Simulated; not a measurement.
# Geometry relaxation, with input and output: HF

- system: HF
- method: RKS PBE0-D4/def2-TZVP

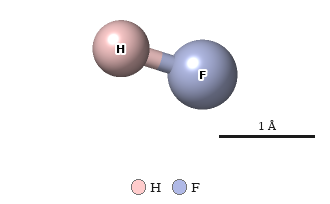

Fig. 1: The starting structure (ball-and-stick view, seen at an oblique angle). Bond lengths as drawn: F–H 0.92 Å.

**Input file**
```yaml
crystal:
  periodic: [false, false, false]
  atoms:
    - {symbol: H, position_ang: [1.964036, 1.684146, 1.245031]}
    - {symbol: F, position_ang: [1.613095, 1.652044, 0.390958]}
basis:
  gaussian: {orbitals: def2-TZVP}
hamiltonian: {xc: pbe0, dispersion: d4}
relax: {f_tol: 0.005, max_steps: 200}
```

**What the program printed**
```
Functional definition: PBE0
  name "PBE0"
  cite "Adamo & Barone, J. Chem. Phys. 110, 6158 (1999) doi:10.1063/1.478522"
  cite "Perdew, Burke & Ernzerhof, Phys. Rev. Lett. 77, 3865 (1996) doi:10.1103/PhysRevLett.77.3865"
  parent pbe
  parameter a = 0.25
  parameter kappa = 0.804
  parameter beta = 0.06672455060314922
  exchange = (1 - a)*pbe_x(kappa = kappa, mu = beta*pi^2/3) + a*exact_x
  correlation = pbe_c(beta = beta)
200 factors; their error is unknown
mean field evaluation 1: about -2730.4218 eV, gradient 3.2e1 eV
mean field evaluation 2: about -2729.1543 eV, gradient 4.5e1 eV
mean field evaluation 4: about -2731.7885 eV, gradient 1.2e-1 eV
mean field evaluation 8: about -2731.8012 eV, gradient 1.2e-2 eV
mean field -2731.80124876 eV, -100.3918442105 hartree, gradient 6.9e-6 eV, S^2 0.000000; 0 other end points of the search recorded, 0 dependent functions left out
the calculation of the forces begins
reference -2731.80125725 eV, -100.3918445227 hartree; 5, 5 occupied and 32, 32 virtual orbitals, 200 factors
relax step   1: F+E_penalty+E_count = -2731.80276332 eV  Δ(F+E_penalty+E_count) = +0.000e0 eV  max|allowed force component| = 2.140e-1 eV/Å  Δτ_max = 0.0000 Å  (21 SCF iters, accepted)
these checks for a lower state are left out or cut short: starts, cluster_reference, orbital_swaps, neighbouring_geometries, increment
200 factors; their error is unknown
mean field evaluation 16: about -2731.7890 eV, gradient 1.3e-4 eV
mean field -2731.80168142 eV, -100.3918601107 hartree, gradient 2.5e-5 eV, S^2 0.000000; 0 other end points of the search recorded, 0 dependent functions left out
the calculation of the forces begins
reference -2731.80168987 eV, -100.3918604212 hartree; 5, 5 occupied and 32, 32 virtual orbitals, 200 factors
relax step   2: F+E_penalty+E_count = -2731.80319497 eV  Δ(F+E_penalty+E_count) = -4.317e-4 eV  max|allowed force component| = 4.348e-2 eV/Å  Δτ_max = 0.0015 Å  (25 SCF iters, accepted)
these checks for a lower state are left out or cut short: starts, cluster_reference, orbital_swaps, neighbouring_geometries, increment
200 factors; their error is unknown
mean field -2731.80169997 eV, -100.3918607921 hartree, gradient 2.5e-5 eV, S^2 0.000000; 0 other end points of the search recorded, 0 dependent functions left out
the calculation of the forces begins
reference -2731.80170841 eV, -100.3918611022 hartree; 5, 5 occupied and 32, 32 virtual orbitals, 200 factors
relax step   3: F+E_penalty+E_count = -2731.80321326 eV  Δ(F+E_penalty+E_count) = -1.829e-5 eV  max|allowed force component| = 4.357e-4 eV/Å  Δτ_max = 0.0004 Å  (25 SCF iters, accepted)
200 factors; their error is unknown
mean field evaluation 32: about -2731.7890 eV, gradient 2.0e-5 eV
```

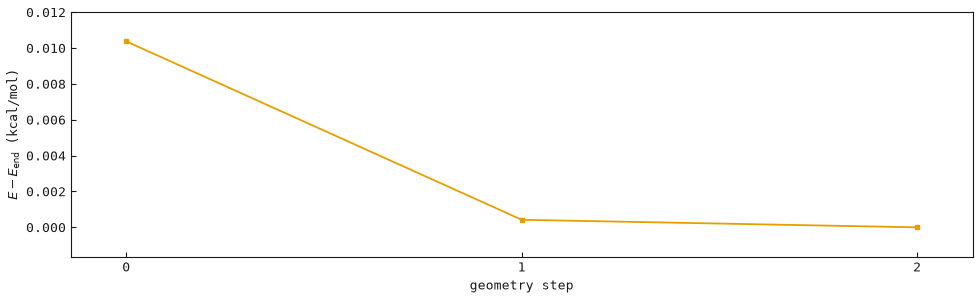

Fig. 2: Progress of the relaxation, step by step (the first geometry is step 0 here and step 1 in the log). No atom moves by more than 0.005 Å after the best rigid fit. Over 2 geometry steps the energy falls by 0.01 kcal/mol. Largest force component: 0.21 eV/Å at the start, 0.00044 eV/Å at the end.

```
mean field -2731.80169997 eV, -100.3918607921 hartree, gradient 2.5e-5 eV, S^2 0.000000; 1 other end points of the search recorded, 0 dependent functions left out
the calculation of the forces begins
reference -2731.80170841 eV, -100.3918611022 hartree; 5, 5 occupied and 32, 32 virtual orbitals, 200 factors
Total energy: -2731.80322170 eV, -100.3919167146 hartree
Atom 0 at     1.963300     1.684079     1.243240 Å, force     0.000179     0.000016     0.000436 eV/Å
Atom 1 at     1.613831     1.652111     0.392749 Å, force    -0.000179    -0.000016    -0.000436 eV/Å
Dipole moment:     0.152248     0.013927     0.370520 e Å
```

**Summary**

- outcome: converged
- total energy: −2731.8032 eV
- mean-field energy: −2731.8017 eV
- dispersion energy: −0.0015 eV
- SCF solution under orbital rotations: stable
- largest force (length of the vector) at the end: under 0.001 eV/Å
- dipole moment: 1.93 D
- hardware: 4 CPU threads, shared host
- peak memory: 0.08 GiB

Timing: the PBE0-D4/def2-TZVP relaxation behind this (2 atoms in its input) took 0.45 s of wall time on 4 threads (processor not recorded). The program was a development build.
